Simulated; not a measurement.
# ²³Na MAS NMR of NaOH at two fields

NaOH (space group P2₁/m, No. 11). The field gradients at the nuclei come from a PBE calculation by the program. ²³Na has spin 3/2. Drawn is its central transition under fast spinning, to second order in the quadrupolar coupling, with 1.1 ppm of broadening; dotted lines mark the isotropic shift.

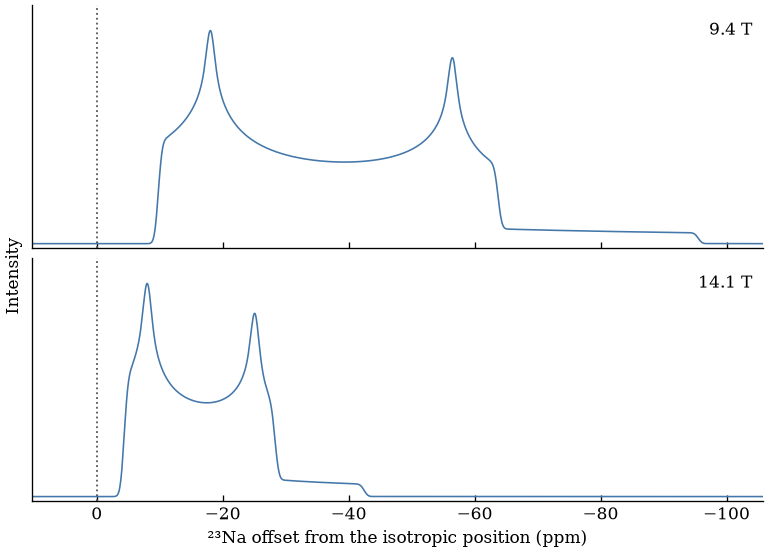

| site | neighbours | atoms in the computed cell | C_Q (MHz) | η |
| --- | --- | --- | --- | --- |
| Na | five O at 2.35 to 2.44 Å | 2 | 4.13 | 0.15 |

The steps and horns of the line aren't separate sites; they belong to crystallites turned differently against the field. The second-order effect pulls the line to the right of its isotropic position, the centre of gravity of Na by 38.4 ppm at 9.4 T and by 17.0 ppm at 14.1 T. In ppm it falls with the square of the field, so the width shrinks by the same factor, 2.2. NMR of NaOH has been measured on another structure (Cmcm).

Cost of the run (SCF and fields at the nuclei, PBE, NaHO, 6 atoms, k-mesh 5×5×3, cutoff 420 eV): 0.95 s of wall time on 2 threads of Arm Neoverse V2, shared host.
